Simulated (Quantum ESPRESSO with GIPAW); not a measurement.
# Ag₃SI: what the functional does to the shieldings

Ag₃SI, cubic, space group Pm3̄m (No. 221). GIPAW with LDA, PBEsol and Wu-Cohen, as programmed for Quantum ESPRESSO, gave the shielding tensors, with the atoms as given. Atoms, cutoff and mesh are the same in all of them. The shieldings leave out the macroscopic shape term, which is the same for all sites.

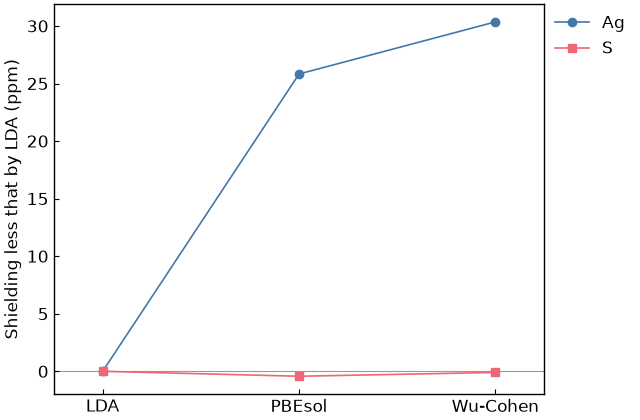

| site | neighbours | LDA (ppm) | PBEsol (ppm) | Wu-Cohen (ppm) |
| --- | --- | --- | --- | --- |
| Ag | two S at 2.44 Å | 2698.6 | 2724.4 | 2728.9 |
| S | six Ag at 2.44 Å | 1034.4 | 1034.0 | 1034.3 |

Ag answers more to the functional: its shielding spans 30.4 ppm, that of S only 0.43 ppm. A reference compound computed with the same functional takes up part of such changes, so shifts agree better than shieldings. No spin–orbit coupling is included, which matters for iodine and for light atoms bound to it.

Wall times in the study that this comes from, which may hold more runs than are used here (Ag3SI, 5 atoms, k-mesh 5×5×5, cutoff 55 Ry), all on 2 MPI ranks of Arm Neoverse N1, shared host:

| program | run | level | wall time |
| --- | --- | --- | --- |
| Quantum ESPRESSO's pw.x | SCF | PBEsol | 82 s |
| Quantum ESPRESSO's gipaw.x | NMR shieldings | PBEsol | 14 min |
| Quantum ESPRESSO's pw.x | SCF | LDA | 55 s |
| Quantum ESPRESSO's gipaw.x | NMR shieldings | LDA | 14 min |
| Quantum ESPRESSO's pw.x | SCF | Wu-Cohen | 77 s |
| Quantum ESPRESSO's gipaw.x | NMR shieldings | Wu-Cohen | 13 min |

Each time is that of one step. Some steps read the files of earlier runs, which need not all be listed here.

[This study's Quantum ESPRESSO runs used a patched development version (8.0dev).]
